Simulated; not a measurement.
# Sb: biaxial against axial strain

This session takes Sb and sets out to strain the cell in the xy plane and along z independently.

Method: DFT PBE, scalar-relativistic, plane waves, PAW.

**1. The system as given**

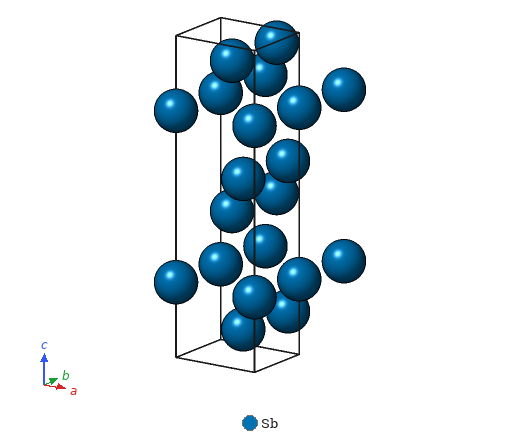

Start, viewed slightly off an axis; antimony blue. 1×2×1 cells are drawn. The cell drawn here is the conventional one.

As a file:

```xyz
2
Lattice="2.1506 1.2416 3.7440 -2.1506 1.2416 3.7440 0.0000 -2.4833 3.7440" Properties=species:S:1:pos:R:3 pbc="T T T"
Sb    0.0000    0.0000    2.6242
Sb    0.0000    0.0000    8.6078
```

No relaxation comes first: the listed cell is the starting point.

**2. Zero of the scan**

Input file input.yaml:

```yaml
crystal:
  lattice:
    - [2.150600332, 1.2416496806, 3.744]
    - [-2.150600332, 1.2416496806, 3.744]
    - [0.0, -2.4832993611, 3.744]
  atoms:
    - { symbol: Sb, position: [0.23364, 0.23364, 0.23364] }
    - { symbol: Sb, position: [0.76636, 0.76636, 0.76636] }
basis:
  ecutwfc: 420
kpoints:
  mp_grid: { grid: [12, 12, 12] }
hamiltonian:
  xc: pbe
scf:
  occupations: { method: gaussian, width: 0.15 }
output:
  forces: true
  stress: true
  eigenvalues: true
```

The run is started by

```
> dft run input.yaml --threads 1 --pin off --max-ram 2560MiB --backend cpu --events-out ev --progress --plain --runs-dir out
```

Log, shortened:

```text
Warning: RAYON_NUM_THREADS=1 ignored (pool sized by the plan → 1); use --threads N
[...]
Pseudopotentials: kind: paw
Pseudopotential: Sb, paw, valence charge 15, recommended cutoff 420 eV (normal), Sb.paw
Functional definition: PBE
[...]
Crystal: 2 atoms, lattice volume = 59.985 Å³
Basis set: ecut = 420 eV, 1171 PW (Γ), exchange–correlation on 64×64×64 points (8 copies of the dense FFT grid, shifted against one another)
Bands: 19, of which v1, the nominal top of the filled ones, is band 15 counted from 1 (14 counted from 0)
Symmetry: 12 space group operations
Space group: R-3m (ITA 166), of the structure as read, at distance tolerance 3.9e-5 Å
k-points: 189 of 1728
[...]
SCF converged after 6 iterations
Free energy (F): -12968.947736 eV
[...]
E sigma→0 (E₀):  -12968.946872 eV
Entropy (-TS):   -0.001728 eV (-0.864 meV/atom)
Fermi energy:    10.189044 eV
[...]
--- Forces (eV/Å), atoms counted from 1 ---
  atom   1  Sb     0.00000000     0.00000000     0.21882130
  atom   2  Sb    -0.00000000    -0.00000000    -0.21882130
[...]
--- Stress (GPa, compression-positive) ---
        3.264022       0.000000      -0.000000
        0.000000       3.264022      -0.000000
       -0.000000      -0.000000       2.773258
  P = ⅓ Tr σ = 3.1004 GPa (31.004 kbar)
--- Band table (eV; the first three rows and the last of 189) ---
  k-point 0: bands = ["-19.2700", "-19.2700", "-19.1807", "-19.1807", "-19.1556", "-19.0650", "-19.0650", "-19.0587", "-18.9819", "-18.9819", "-2.5792", "5.4221", "8.1239", "8.3815", "8.3815", "12.2966", "12.9130", "12.9130", "15.3228"]
[...]
```

Run time: 9.7 s. Hardware: 1 thread of Arm Neoverse V2, shared host; peak memory 0.43 GiB.

The reference gives a free energy of -12968.9477 eV, pressure 3.10 GPa, largest force 0.219 eV/Å and gap on the mesh none (metal).

**3. Setting up biaxial against axial strain**

The cell is strained by p along both x and y and by q along z, with fractional coordinates fixed.

**4. p = -0.030, q = -0.030**

Edit input.yaml of step 2 so:

```diff
@@ -2,5 +2,5 @@
   lattice:
-    - [2.150600332, 1.2416496806, 3.744]
-    - [-2.150600332, 1.2416496806, 3.744]
-    - [0.0, -2.4832993611, 3.744]
+    - [2.086082322, 1.2044001902, 3.63168]
+    - [-2.086082322, 1.2044001902, 3.63168]
+    - [0.0, -2.4088003803, 3.63168]
   atoms:
```

The run is started by

```
> dft run input.yaml --threads 1 --pin off --max-ram 2560MiB --backend cpu --events-out ev --progress --plain --runs-dir out
```

Log, shortened:

```text
Warning: RAYON_NUM_THREADS=1 ignored (pool sized by the plan → 1); use --threads N
[...]
Pseudopotentials: kind: paw
Pseudopotential: Sb, paw, valence charge 15, recommended cutoff 420 eV (normal), Sb.paw
Functional definition: PBE
[...]
Crystal: 2 atoms, lattice volume = 54.747 Å³
Basis set: ecut = 420 eV, 1051 PW (Γ), exchange–correlation on 60×60×60 points (8 copies of the dense FFT grid, shifted against one another)
[...]
--- Stress (GPa, compression-positive) ---
       10.802001       0.000000      -0.000000
        0.000000      10.802001      -0.000000
       -0.000000      -0.000000       9.051601
  P = ⅓ Tr σ = 10.2185 GPa (102.185 kbar)
--- Band table (eV; the first three rows and the last of 189) ---
  k-point 0: bands = ["-17.9845", "-17.9845", "-17.8635", "-17.8635", "-17.8346", "-17.7047", "-17.7047", "-17.7009", "-17.5994", "-17.5994", "-1.8707", "7.4142", "9.3569", "9.6760", "9.6760", "13.8114", "14.5351", "14.5351", "16.7273"]
[...]
```

It took 8.7 s on 1 thread of Arm Neoverse V2, shared host; peak memory 0.41 GiB.

**5. At p = -0.030, q = 0.000**

Edit input.yaml of step 4 so:

```diff
@@ -2,5 +2,5 @@
   lattice:
-    - [2.086082322, 1.2044001902, 3.63168]
-    - [-2.086082322, 1.2044001902, 3.63168]
-    - [0.0, -2.4088003803, 3.63168]
+    - [2.086082322, 1.2044001902, 3.744]
+    - [-2.086082322, 1.2044001902, 3.744]
+    - [0.0, -2.4088003803, 3.744]
   atoms:
```

The run is started by

```
> dft run input.yaml --threads 1 --pin off --max-ram 2560MiB --backend cpu --events-out ev --progress --plain --runs-dir out
```

Log, shortened:

```text
[...]
SCF converged after 7 iterations
Free energy (F): -12968.819927 eV
[...]
E sigma→0 (E₀):  -12968.818191 eV
Entropy (-TS):   -0.003472 eV (-1.736 meV/atom)
Fermi energy:    11.199665 eV
[...]
--- Forces (eV/Å), atoms counted from 1 ---
  atom   1  Sb     0.00000000     0.00000000     0.58107951
  atom   2  Sb     0.00000000    -0.00000000    -0.58107951
[...]
--- Stress (GPa, compression-positive) ---
        8.476097       0.000000       0.000000
        0.000000       8.476097      -0.000000
        0.000000      -0.000000       6.339428
  P = ⅓ Tr σ = 7.7639 GPa (77.639 kbar)
--- Band table (eV; the first three rows and the last of 189) ---
  k-point 0: bands = ["-18.4195", "-18.4195", "-18.3076", "-18.3076", "-18.2855", "-18.1646", "-18.1646", "-18.1602", "-18.0667", "-18.0667", "-2.1220", "6.6679", "8.6997", "9.3642", "9.3642", "13.2862", "13.9740", "13.9740", "16.3882"]
[...]
```

It took 9.2 s on 1 thread of Arm Neoverse V2, shared host; peak memory 0.42 GiB.

**6. Point p = -0.030, q = 0.030**

Edit input.yaml of step 5 so:

```diff
@@ -2,5 +2,5 @@
   lattice:
-    - [2.086082322, 1.2044001902, 3.744]
-    - [-2.086082322, 1.2044001902, 3.744]
-    - [0.0, -2.4088003803, 3.744]
+    - [2.086082322, 1.2044001902, 3.85632]
+    - [-2.086082322, 1.2044001902, 3.85632]
+    - [0.0, -2.4088003803, 3.85632]
   atoms:
```

The run is started by

```
> dft run input.yaml --threads 1 --pin off --max-ram 2560MiB --backend cpu --events-out ev --progress --plain --runs-dir out
```

Log, shortened:

```text
[...]
SCF converged after 7 iterations
Free energy (F): -12968.874074 eV
[...]
E sigma→0 (E₀):  -12968.871776 eV
Entropy (-TS):   -0.004595 eV (-2.298 meV/atom)
Fermi energy:    10.690398 eV
[...]
--- Forces (eV/Å), atoms counted from 1 ---
  atom   1  Sb     0.00000000     0.00000000     0.38310790
  atom   2  Sb    -0.00000000    -0.00000000    -0.38310790
[...]
--- Stress (GPa, compression-positive) ---
        6.424894      -0.000000      -0.000000
       -0.000000       6.424894      -0.000000
       -0.000000      -0.000000       3.973651
  P = ⅓ Tr σ = 5.6078 GPa (56.078 kbar)
--- Band table (eV; the first three rows and the last of 189) ---
  k-point 0: bands = ["-18.8317", "-18.8317", "-18.7283", "-18.7283", "-18.7126", "-18.5998", "-18.5998", "-18.5959", "-18.5091", "-18.5091", "-2.3583", "5.9505", "8.0928", "9.0751", "9.0751", "12.8155", "13.4463", "13.4463", "15.9571"]
[...]
```

Wall time 9.6 s (1 thread of Arm Neoverse V2, shared host); peak memory 0.42 GiB.

**7. Point p = 0.000, q = -0.030**

Edit input.yaml of step 6 so:

```diff
@@ -2,5 +2,5 @@
   lattice:
-    - [2.086082322, 1.2044001902, 3.85632]
-    - [-2.086082322, 1.2044001902, 3.85632]
-    - [0.0, -2.4088003803, 3.85632]
+    - [2.150600332, 1.2416496806, 3.63168]
+    - [-2.150600332, 1.2416496806, 3.63168]
+    - [0.0, -2.4832993611, 3.63168]
   atoms:
```

The run is started by

```
> dft run input.yaml --threads 1 --pin off --max-ram 2560MiB --backend cpu --events-out ev --progress --plain --runs-dir out
```

Log, shortened:

```text
[...]
SCF converged after 7 iterations
Free energy (F): -12968.903504 eV
[...]
E sigma→0 (E₀):  -12968.902648 eV
Entropy (-TS):   -0.001712 eV (-0.856 meV/atom)
Fermi energy:    10.597285 eV
[...]
--- Forces (eV/Å), atoms counted from 1 ---
  atom   1  Sb    -0.00000000     0.00000000     0.41260949
  atom   2  Sb     0.00000000    -0.00000000    -0.41260949
[...]
--- Stress (GPa, compression-positive) ---
        4.795614       0.000000       0.000000
       -0.000000       4.795614       0.000000
        0.000000       0.000000       5.155307
  P = ⅓ Tr σ = 4.9155 GPa (49.155 kbar)
--- Band table (eV; the first three rows and the last of 189) ---
  k-point 0: bands = ["-18.8554", "-18.8554", "-18.7588", "-18.7588", "-18.7281", "-18.6306", "-18.6306", "-18.6255", "-18.5418", "-18.5418", "-2.3391", "6.0918", "8.6793", "8.6793", "8.7480", "12.8098", "13.4584", "13.4584", "15.6419"]
[...]
```

Wall time 9.3 s (1 thread of Arm Neoverse V2, shared host); peak memory 0.42 GiB.

**8. At p = 0.000, q = 0.030**

Edit input.yaml of step 7 so:

```diff
@@ -2,5 +2,5 @@
   lattice:
-    - [2.150600332, 1.2416496806, 3.63168]
-    - [-2.150600332, 1.2416496806, 3.63168]
-    - [0.0, -2.4832993611, 3.63168]
+    - [2.150600332, 1.2416496806, 3.85632]
+    - [-2.150600332, 1.2416496806, 3.85632]
+    - [0.0, -2.4832993611, 3.85632]
   atoms:
```

The run is started by

```
> dft run input.yaml --threads 1 --pin off --max-ram 2560MiB --backend cpu --events-out ev --progress --plain --runs-dir out
```

Log, shortened:

```text
Warning: RAYON_NUM_THREADS=1 ignored (pool sized by the plan → 1); use --threads N
[...]
Pseudopotentials: kind: paw
Pseudopotential: Sb, paw, valence charge 15, recommended cutoff 420 eV (normal), Sb.paw
Functional definition: PBE
[...]
Crystal: 2 atoms, lattice volume = 61.785 Å³
Basis set: ecut = 420 eV, 1213 PW (Γ), exchange–correlation on 64×64×64 points (8 copies of the dense FFT grid, shifted against one another)
[...]
--- Stress (GPa, compression-positive) ---
        1.912808      -0.000000      -0.000000
       -0.000000       1.912808      -0.000000
       -0.000000      -0.000000       0.736784
  P = ⅓ Tr σ = 1.5208 GPa (15.208 kbar)
--- Band table (eV; the first three rows and the last of 189) ---
  k-point 0: bands = ["-19.6631", "-19.6631", "-19.5808", "-19.5808", "-19.5606", "-19.4764", "-19.4764", "-19.4699", "-19.3990", "-19.3990", "-2.8050", "4.7768", "7.5458", "8.1054", "8.1054", "11.8326", "12.4003", "12.4003", "14.9883"]
[...]
```

It took 11 s on 1 thread of Arm Neoverse V2, shared host; peak memory 0.43 GiB.

**9. p = 0.030, q = -0.030**

Edit input.yaml of step 8 so:

```diff
@@ -2,5 +2,5 @@
   lattice:
-    - [2.150600332, 1.2416496806, 3.85632]
-    - [-2.150600332, 1.2416496806, 3.85632]
-    - [0.0, -2.4832993611, 3.85632]
+    - [2.2151183419, 1.278899171, 3.63168]
+    - [-2.2151183419, 1.278899171, 3.63168]
+    - [0.0, -2.557798342, 3.63168]
   atoms:
```

The run is started by

```
> dft run input.yaml --threads 1 --pin off --max-ram 2560MiB --backend cpu --events-out ev --progress --plain --runs-dir out
```

Log, shortened:

```text
Warning: RAYON_NUM_THREADS=1 ignored (pool sized by the plan → 1); use --threads N
[...]
Pseudopotentials: kind: paw
Pseudopotential: Sb, paw, valence charge 15, recommended cutoff 420 eV (normal), Sb.paw
Functional definition: PBE
[...]
Crystal: 2 atoms, lattice volume = 61.729 Å³
Basis set: ecut = 420 eV, 1243 PW (Γ), exchange–correlation on 60×60×60 points (8 copies of the dense FFT grid, shifted against one another)
[...]
--- Stress (GPa, compression-positive) ---
        0.175233       0.000000      -0.000000
        0.000000       0.175233      -0.000000
        0.000000      -0.000000       2.389207
  P = ⅓ Tr σ = 0.9132 GPa (9.132 kbar)
--- Band table (eV; the first three rows and the last of 189) ---
  k-point 0: bands = ["-19.6672", "-19.6672", "-19.5905", "-19.5905", "-19.5594", "-19.4871", "-19.4871", "-19.4810", "-19.4123", "-19.4123", "-2.7736", "4.8541", "7.7865", "7.7865", "8.1694", "11.8685", "12.4738", "12.4738", "14.6584"]
[...]
```

Run time: 11 s. Hardware: 1 thread of Arm Neoverse V2, shared host; peak memory 0.43 GiB.

**10. At p = 0.030, q = 0.000**

Edit input.yaml of step 9 so:

```diff
@@ -2,5 +2,5 @@
   lattice:
-    - [2.2151183419, 1.278899171, 3.63168]
-    - [-2.2151183419, 1.278899171, 3.63168]
-    - [0.0, -2.557798342, 3.63168]
+    - [2.2151183419, 1.278899171, 3.744]
+    - [-2.2151183419, 1.278899171, 3.744]
+    - [0.0, -2.557798342, 3.744]
   atoms:
```

The run is started by

```
> dft run input.yaml --threads 1 --pin off --max-ram 2560MiB --backend cpu --events-out ev --progress --plain --runs-dir out
```

Log, shortened:

```text
[...]
SCF converged after 6 iterations
Free energy (F): -12968.972402 eV
[...]
E sigma→0 (E₀):  -12968.971591 eV
Entropy (-TS):   -0.001621 eV (-0.811 meV/atom)
Fermi energy:    9.187268 eV
[...]
--- Forces (eV/Å), atoms counted from 1 ---
  atom   1  Sb    -0.00000000    -0.00000000    -0.01666487
  atom   2  Sb    -0.00000000    -0.00000000     0.01666487
[...]
--- Stress (GPa, compression-positive) ---
       -0.890733       0.000000       0.000000
        0.000000      -0.890733       0.000000
       -0.000000       0.000000       0.428260
  P = ⅓ Tr σ = -0.4511 GPa (-4.511 kbar)
--- Band table (eV; the first three rows and the last of 189) ---
  k-point 0: bands = ["-20.0652", "-20.0652", "-19.9943", "-19.9943", "-19.9684", "-19.9008", "-19.9008", "-19.8939", "-19.8306", "-19.8306", "-3.0054", "4.2477", "7.5000", "7.5000", "7.5778", "11.3735", "11.9424", "11.9424", "14.3576"]
[...]
```

Wall time 11 s (1 thread of Arm Neoverse V2, shared host); peak memory 0.44 GiB.

**11. p = 0.030, q = 0.030**

Edit input.yaml of step 10 so:

```diff
@@ -2,5 +2,5 @@
   lattice:
-    - [2.2151183419, 1.278899171, 3.744]
-    - [-2.2151183419, 1.278899171, 3.744]
-    - [0.0, -2.557798342, 3.744]
+    - [2.2151183419, 1.278899171, 3.85632]
+    - [-2.2151183419, 1.278899171, 3.85632]
+    - [0.0, -2.557798342, 3.85632]
   atoms:
```

The run is started by

```
> dft run input.yaml --threads 1 --pin off --max-ram 2560MiB --backend cpu --events-out ev --progress --plain --runs-dir out
```

Log, shortened:

```text
[...]
SCF converged after 7 iterations
Free energy (F): -12968.966943 eV
[...]
E sigma→0 (E₀):  -12968.966136 eV
Entropy (-TS):   -0.001615 eV (-0.807 meV/atom)
Fermi energy:    8.815053 eV
[...]
--- Forces (eV/Å), atoms counted from 1 ---
  atom   1  Sb     0.00000000    -0.00000000    -0.20325569
  atom   2  Sb    -0.00000000     0.00000000     0.20325569
[...]
--- Stress (GPa, compression-positive) ---
       -1.768610       0.000000      -0.000000
       -0.000000      -1.768610       0.000000
        0.000000       0.000000      -1.307305
  P = ⅓ Tr σ = -1.6148 GPa (-16.148 kbar)
--- Band table (eV; the first three rows and the last of 189) ---
  k-point 0: bands = ["-20.4410", "-20.4410", "-20.3758", "-20.3758", "-20.3541", "-20.2912", "-20.2912", "-20.2839", "-20.2255", "-20.2255", "-3.2229", "3.6635", "7.0277", "7.2350", "7.2350", "10.9229", "11.4440", "11.4440", "14.0800"]
[...]
```

Wall time 12 s (1 thread of Arm Neoverse V2, shared host); peak memory 0.44 GiB.

**12. p = -0.030, q = -0.015**

Edit input.yaml of step 11 so:

```diff
@@ -2,5 +2,5 @@
   lattice:
-    - [2.2151183419, 1.278899171, 3.85632]
-    - [-2.2151183419, 1.278899171, 3.85632]
-    - [0.0, -2.557798342, 3.85632]
+    - [2.086082322, 1.2044001902, 3.68784]
+    - [-2.086082322, 1.2044001902, 3.68784]
+    - [0.0, -2.4088003803, 3.68784]
   atoms:
```

The run is started by

```
> dft run input.yaml --threads 1 --pin off --max-ram 2560MiB --backend cpu --events-out ev --progress --plain --runs-dir out
```

Log, shortened:

```text
Warning: RAYON_NUM_THREADS=1 ignored (pool sized by the plan → 1); use --threads N
[...]
Pseudopotentials: kind: paw
Pseudopotential: Sb, paw, valence charge 15, recommended cutoff 420 eV (normal), Sb.paw
Functional definition: PBE
[...]
Crystal: 2 atoms, lattice volume = 55.594 Å³
Basis set: ecut = 420 eV, 1087 PW (Γ), exchange–correlation on 60×60×60 points (8 copies of the dense FFT grid, shifted against one another)
[...]
--- Stress (GPa, compression-positive) ---
        9.606818       0.000000      -0.000000
        0.000000       9.606818      -0.000000
       -0.000000      -0.000000       7.648909
  P = ⅓ Tr σ = 8.9542 GPa (89.542 kbar)
--- Band table (eV; the first three rows and the last of 189) ---
  k-point 0: bands = ["-18.2049", "-18.2049", "-18.0885", "-18.0885", "-18.0630", "-17.9378", "-17.9378", "-17.9335", "-17.8362", "-17.8362", "-1.9983", "7.0376", "9.0218", "9.5172", "9.5172", "13.5417", "14.2502", "14.2502", "16.5543"]
[...]
```

Wall time 9 s (1 thread of Arm Neoverse V2, shared host); peak memory 0.42 GiB.

**13. Point p = -0.030, q = 0.015**

Edit input.yaml of step 12 so:

```diff
@@ -2,5 +2,5 @@
   lattice:
-    - [2.086082322, 1.2044001902, 3.68784]
-    - [-2.086082322, 1.2044001902, 3.68784]
-    - [0.0, -2.4088003803, 3.68784]
+    - [2.086082322, 1.2044001902, 3.80016]
+    - [-2.086082322, 1.2044001902, 3.80016]
+    - [0.0, -2.4088003803, 3.80016]
   atoms:
```

The run is started by

```
> dft run input.yaml --threads 1 --pin off --max-ram 2560MiB --backend cpu --events-out ev --progress --plain --runs-dir out
```

Log, shortened:

```text
Warning: RAYON_NUM_THREADS=1 ignored (pool sized by the plan → 1); use --threads N
[...]
Pseudopotentials: kind: paw
Pseudopotential: Sb, paw, valence charge 15, recommended cutoff 420 eV (normal), Sb.paw
Functional definition: PBE
[...]
Crystal: 2 atoms, lattice volume = 57.287 Å³
Basis set: ecut = 420 eV, 1129 PW (Γ), exchange–correlation on 64×64×64 points (8 copies of the dense FFT grid, shifted against one another)
[...]
--- Stress (GPa, compression-positive) ---
        7.421913      -0.000000      -0.000000
       -0.000000       7.421913      -0.000000
       -0.000000      -0.000000       5.106444
  P = ⅓ Tr σ = 6.6501 GPa (66.501 kbar)
--- Band table (eV; the first three rows and the last of 189) ---
  k-point 0: bands = ["-18.6284", "-18.6284", "-18.5207", "-18.5207", "-18.5019", "-18.3852", "-18.3852", "-18.3810", "-18.2909", "-18.2909", "-2.2419", "6.3054", "8.3901", "9.2170", "9.2170", "13.0445", "13.7060", "13.7060", "16.1831"]
[...]
```

Run time: 9.3 s. Hardware: 1 thread of Arm Neoverse V2, shared host; peak memory 0.42 GiB.

**14. Point p = -0.015, q = -0.030**

Edit input.yaml of step 13 so:

```diff
@@ -2,5 +2,5 @@
   lattice:
-    - [2.086082322, 1.2044001902, 3.80016]
-    - [-2.086082322, 1.2044001902, 3.80016]
-    - [0.0, -2.4088003803, 3.80016]
+    - [2.118341327, 1.2230249354, 3.63168]
+    - [-2.118341327, 1.2230249354, 3.63168]
+    - [0.0, -2.4460498707, 3.63168]
   atoms:
```

The run is started by

```
> dft run input.yaml --threads 1 --pin off --max-ram 2560MiB --backend cpu --events-out ev --progress --plain --runs-dir out
```

Log, shortened:

```text
Warning: RAYON_NUM_THREADS=1 ignored (pool sized by the plan → 1); use --threads N
[...]
Pseudopotentials: kind: paw
Pseudopotential: Sb, paw, valence charge 15, recommended cutoff 420 eV (normal), Sb.paw
Functional definition: PBE
[...]
Crystal: 2 atoms, lattice volume = 56.453 Å³
Basis set: ecut = 420 eV, 1123 PW (Γ), exchange–correlation on 60×60×60 points (8 copies of the dense FFT grid, shifted against one another)
[...]
--- Stress (GPa, compression-positive) ---
        7.623909       0.000000       0.000000
        0.000000       7.623909      -0.000000
        0.000000      -0.000000       6.919624
  P = ⅓ Tr σ = 7.3891 GPa (73.891 kbar)
--- Band table (eV; the first three rows and the last of 189) ---
  k-point 0: bands = ["-18.4275", "-18.4275", "-18.3193", "-18.3193", "-18.2892", "-18.1765", "-18.1765", "-18.1720", "-18.0798", "-18.0798", "-2.1093", "6.7431", "9.0484", "9.1638", "9.1638", "13.3019", "13.9844", "13.9844", "16.1711"]
[...]
```

Run time: 9.1 s. Hardware: 1 thread of Arm Neoverse V2, shared host; peak memory 0.42 GiB.

**15. At p = -0.015, q = 0.000**

Edit input.yaml of step 14 so:

```diff
@@ -2,5 +2,5 @@
   lattice:
-    - [2.118341327, 1.2230249354, 3.63168]
-    - [-2.118341327, 1.2230249354, 3.63168]
-    - [0.0, -2.4460498707, 3.63168]
+    - [2.118341327, 1.2230249354, 3.744]
+    - [-2.118341327, 1.2230249354, 3.744]
+    - [0.0, -2.4460498707, 3.744]
   atoms:
```

The run is started by

```
> dft run input.yaml --threads 1 --pin off --max-ram 2560MiB --backend cpu --events-out ev --progress --plain --runs-dir out
```

Log, shortened:

```text
[...]
SCF converged after 7 iterations
Free energy (F): -12968.897741 eV
[...]
E sigma→0 (E₀):  -12968.896464 eV
Entropy (-TS):   -0.002555 eV (-1.278 meV/atom)
Fermi energy:    10.702033 eV
[...]
--- Forces (eV/Å), atoms counted from 1 ---
  atom   1  Sb     0.00000000     0.00000000     0.37842724
  atom   2  Sb     0.00000000    -0.00000000    -0.37842724
[...]
--- Stress (GPa, compression-positive) ---
        5.750627       0.000000      -0.000000
       -0.000000       5.750627      -0.000000
        0.000000      -0.000000       4.355014
  P = ⅓ Tr σ = 5.2854 GPa (52.854 kbar)
--- Band table (eV; the first three rows and the last of 189) ---
  k-point 0: bands = ["-18.8518", "-18.8518", "-18.7518", "-18.7518", "-18.7278", "-18.6232", "-18.6232", "-18.6176", "-18.5329", "-18.5329", "-2.3546", "6.0368", "8.4079", "8.8594", "8.8594", "12.7818", "13.4315", "13.4315", "15.8421"]
[...]
```

Run time: 9.8 s. Hardware: 1 thread of Arm Neoverse V2, shared host; peak memory 0.42 GiB.

(Part 1 of 3 ends here.)
